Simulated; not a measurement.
# Run report: CaZrN$_{2}$, single-point calculation

The run: single-point calculation of CaZrN$_{2}$ (P4/mmm, 8 atoms in the cell). Method and program: DFT PBE, scalar-relativistic, plane waves, PAW, no spin polarisation.

The structure was made by a generator, so it may or may not be a known phase.

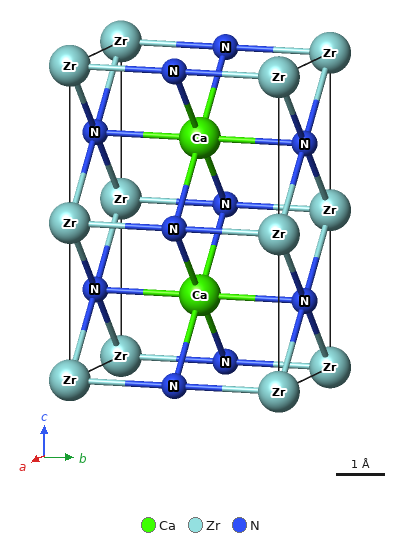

The structure as given in the input (ball-and-stick view of the cell of the calculation, seen slightly off an axis).

## Input
```yaml
crystal:
  lattice:
    - [0.0, 3.3537804679, 0.0]
    - [0.0, 0.0, 4.6452221644]
    - [6.7075609358, 0.0, 0.0]
  atoms:
    - { symbol: Ca, position: [0.5, 0.5, 0.25] }
    - { symbol: Ca, position: [0.5, 0.5, 0.75] }
    - { symbol: Zr, position: [0.0, 0.0, 0.0] }
    - { symbol: Zr, position: [0.0, 0.0, 0.5] }
    - { symbol: "N", position: [0.0, 0.5, 0.5] }
    - { symbol: "N", position: [0.0, 0.5, 0.0] }
    - { symbol: "N", position: [0.5, 0.0, 0.25] }
    - { symbol: "N", position: [0.5, 0.0, 0.75] }
basis:
  ecutwfc: 420
kpoints:
  mp_grid: { grid: [6, 6, 4] }
hamiltonian:
  xc: pbe
scf:
  occupations: { method: gaussian, width: 0.2 }
  lower_state_search: "off"
output:
  forces: true
  stress: true
  eigenvalues: true
```

Machine: 1 thread of Intel Xeon @ 2.50GHz (Skylake/Cascade Lake), 128 GiB of memory available, shared host.

Launched with:
```bash
dft run input.yaml --threads 1 --pin off --max-ram 2560MiB --backend cpu --events-out ev --progress --plain --runs-dir out
```

## The program's output
```
Engine: dft, x86_64-unknown-linux-gnu
Pseudopotentials: kind: paw
Pseudopotential: Ca, paw, valence charge 10, recommended cutoff 420 eV (normal), Ca.paw
Pseudopotential: Zr, paw, valence charge 12, recommended cutoff 420 eV (normal), Zr.paw
Pseudopotential: N, paw, valence charge 5, recommended cutoff 420 eV (normal), N.paw
Functional definition: PBE
  parameter kappa = 0.804
  parameter beta = 0.06672455060314922
  exchange = pbe_x(kappa = kappa, mu = beta*pi^2/3)
  correlation = pbe_c(beta = beta)
Crystal: 8 atoms, lattice volume = 104.497 Å³
Basis set: ecut = 420 eV, 2067 PW (Γ), exchange–correlation on 48×64×90 points (8 copies of the dense FFT grid, shifted against one another)
Bands: 40, of which v1, the nominal top of the filled ones, is band 32 counted from 1 (31 counted from 0)
Symmetry: 16 space group operations
Space group: P4/mmm (ITA 123), of the structure as read, at distance tolerance 4.7e-5 Å
k-points: 48 of 144
Non-local potential: Ca, projectors of the file, l = 0: 3, l = 1: 2, l = 2: 2
Non-local potential: Zr, projectors of the file, l = 0: 3, l = 1: 2, l = 2: 2, l = 3: 2
Non-local potential: N, projectors of the file, l = 0: 2, l = 1: 2, l = 2: 1
PAW form: soft (Blöchl's): semilocal exchange-correlation on the pseudo side does not see the compensation charge
PAW one-centre angular grid: Ca, 110 points (default); XC on 64 Gauss nodes
PAW one-centre angular grid: Zr, 590 points (default); XC on 64 Gauss nodes
PAW one-centre angular grid: N, 110 points (default); XC on 64 Gauss nodes
Initial density: superposition of atomic densities (neutral atoms: chi_scale 0, normalization atom), corrected by the library's trained network
Initial wavefunctions: pseudopotential atomic-orbital guess
Functional: x = pbe(κ = 0.804, μ = 0.2195149727645171), c = pbe(β = 0.06672455060314922)
SCF iter   1: F=—  HF=-13547.604978 eV  |F-HF|=—  |Δ(HF+E_count)|=         —  Δρ=2.20e-3  dr2=4.55e-3  ethr=1.77e-3  ⟨swp⟩=6.3  Hψ=7980  notcnv=0
preconditioner: auto → Kerker (q_TF=auto, 2.514 Å⁻¹)  [metal: Δε(μ)=0.054 eV  Ē_g=15.904 eV  σ=0.200 eV  W_gap=0.15  n_scr=32 (ndim 8)  ℏωp=27.2 eV  f_vac=0.000  D(μ)=1.08/eV (n_scr^D=4)]
SCF iter   2: F=—  HF=-13547.603527 eV  |F-HF|=—  |Δ(HF+E_count)|=   1.45e-3  Δρ=1.15e-3  dr2=1.49e-3  ethr=7.11e-6  ⟨swp⟩=2.0  Hψ=3760  notcnv=0
SCF iter   3: F=—  HF=-13547.603164 eV  |F-HF|=—  |Δ(HF+E_count)|=   3.64e-4  Δρ=2.78e-4  dr2=1.91e-4  ethr=2.33e-6  ⟨swp⟩=2.0  Hψ=2486  notcnv=0
SCF iter   4: F=—  HF=-13547.603130 eV  |F-HF|=—  |Δ(HF+E_count)|=   3.38e-5  Δρ=1.01e-4  dr2=1.13e-5  ethr=2.98e-7  ⟨swp⟩=2.1  Hψ=2333  notcnv=0
SCF iter   5: F=—  HF=-13547.603026 eV  |F-HF|=—  |Δ(HF+E_count)|=   1.04e-4  Δρ=3.09e-5  dr2=9.99e-7  ethr=1.76e-8  ⟨swp⟩=2.0  Hψ=2824  notcnv=0
SCF iter   6: F=-13547.603026 eV  HF=-13547.603026 eV  |F-HF|=1.81e-8  |Δ(HF+E_count)|=   4.52e-8  Δρ=6.15e-6  dr2=4.91e-8  ethr=1.56e-10  ⟨swp⟩=7.2  Hψ=8295  notcnv=0
SCF 1 converged in 6 iterations: F = -13547.603026 eV  dr2 = 4.91e-8
  greatest PAW one-centre occupation: 0.996 electrons in one spin orbital (limit 2), on the Ca atom at site 1 (counted from 0), in its partial waves of l = 0
SCF converged after 6 iterations
Free energy (F): -13547.603026 eV
Harris-Foulkes:  -13547.603026 eV  (|F-HF|=1.81e-8)
Internal energy: -13547.580928 eV  (E = F + TS)
E sigma→0 (E₀):  -13547.591977 eV
Entropy (-TS):   -0.022099 eV (-2.762 meV/atom)
Fermi energy:    12.061015 eV
--- Per-component energies (eV) ---
  E_band       = -271.323604
  E_kinetic    = 1748.496150
  E_local      = -2808.675103  (includes V_loc(G=0)·N_el)
  E_nonlocal   = 464.527578
  E_hartree    = 862.145152
  E_xc         = -844.253804
  E_vxc        = -1037.945852  (∫ρ·V_xc dr)
  E_paw        = -8130.595868  (= ΣΔE_a)
  E_vpaw       = -362.018246  (= ΣTr[D̂ρ^β])
  E_aug_tail   = 0.000383  (compensation charges beyond the density's cutoff)
  E_ewald      = -4839.225416
  E_smearing   = -0.022099  (= −TS)
  E_closure    = -0.000000  (closes the sum)
  Σ components = -13547.603026   (vs F -13547.603026, Δ=0.00e0)
--- Forces (eV/Å), atoms counted from 1 ---
  atom   1  Ca     0.00000000     0.00000000     0.00000000
  atom   2  Ca     0.00000000     0.00000000     0.00000000
  atom   3  Zr     0.00000000     0.00000000     0.00000000
  atom   4  Zr     0.00000000     0.00000000     0.00000000
  atom   5  N      0.00000000     0.00000000    -0.00000000
  atom   6  N      0.00000000     0.00000000    -0.00000000
  atom   7  N      0.00000000     0.00000000     0.00000000
  atom   8  N      0.00000000     0.00000000     0.00000000
  max |Σ_I F_I| component: 6.31e-30 eV/Å
--- Stress (GPa, compression-positive) ---
        0.035721       0.000000       0.000000
        0.000000       0.020123       0.000000
        0.000000       0.000000      -0.028363
  P = ⅓ Tr σ = 0.0092 GPa (0.092 kbar)
--- Band table (eV; the first three rows and the last of 48) ---
  k-point 0: bands = ["-36.7206", "-36.6911", "-25.4674", "-25.4243", "-15.0362", "-14.6646", "-14.6251", "-14.6218", "-14.6176", "-14.5711", "-7.1460", "-6.7946", "-6.7706", "-6.4635", "-6.4630", "-6.3887", "-1.6702", "-0.5529", "-0.4138", "0.5662", "7.3904", "8.6574", "9.6758", "9.8936", "10.1268", "10.8462", "10.8912", "10.8924", "11.0345", "11.1658", "12.0863", "12.4255", "12.4272", "14.3511", "14.3531", "15.0976", "15.2063", "15.3598", "15.7900", "15.8359"]
  k-point 1: bands = ["-36.7163", "-36.6954", "-25.4611", "-25.4307", "-14.9778", "-14.6848", "-14.6578", "-14.6245", "-14.6172", "-14.5790", "-7.0555", "-6.7911", "-6.7741", "-6.5746", "-6.4523", "-6.3997", "-1.5159", "-0.7305", "-0.2701", "0.4209", "7.7521", "8.8880", "9.8965", "9.9291", "9.9855", "10.0936", "10.4009", "10.9988", "11.1964", "11.7431", "11.8671", "12.1453", "12.1879", "14.4421", "14.4759", "14.9144", "14.9643", "15.1618", "16.0337", "16.3213"]
  k-point 2: bands = ["-36.7059", "-36.7059", "-25.4459", "-25.4459", "-14.8336", "-14.8336", "-14.6412", "-14.6412", "-14.5982", "-14.5982", "-6.8252", "-6.8252", "-6.7826", "-6.7826", "-6.4261", "-6.4261", "-1.1345", "-1.1345", "0.0746", "0.0746", "8.6953", "8.6953", "9.5344", "9.5344", "10.0125", "10.0125", "10.7978", "10.7978", "11.4014", "11.4014", "11.6258", "11.6258", "13.3990", "13.3990", "14.6830", "14.6830", "14.7861", "14.7861", "16.8722", "16.8722"]
  k-point 47: bands = ["-36.6766", "-36.6766", "-25.4015", "-25.4015", "-14.9947", "-14.9947", "-14.7530", "-14.7530", "-14.6384", "-14.6384", "-6.9679", "-6.9679", "-6.8977", "-6.8977", "-6.6262", "-6.6262", "-0.3602", "-0.3602", "0.7243", "0.7243", "8.0766", "8.0766", "8.6233", "8.6233", "9.0324", "9.0324", "9.1900", "9.1900", "10.3981", "10.3981", "10.7177", "10.7177", "15.5340", "15.5340", "15.7278", "15.7278", "16.3696", "16.3696", "17.4795", "17.4795"]
```

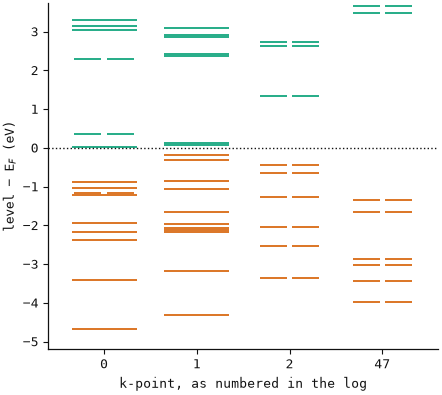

Kohn–Sham levels near the Fermi level (dotted) at the few k-points that the log prints; levels within 0.02 eV of each other stand side by side. The system is metallic on the full mesh.

## Results in brief

- outcome: converged
- space group (tolerance 0.01 Å): P4/mmm (123)
- electrons treated: 64
- free energy: −13547.6030 eV
- Fermi energy: 12.061 eV
- gap on the k-point mesh: none (metallic)
- pressure: 0.01 GPa
- largest force (length of the vector): under 0.001 eV/Å
- wall time: 10 s
- peak memory: 0.51 GiB
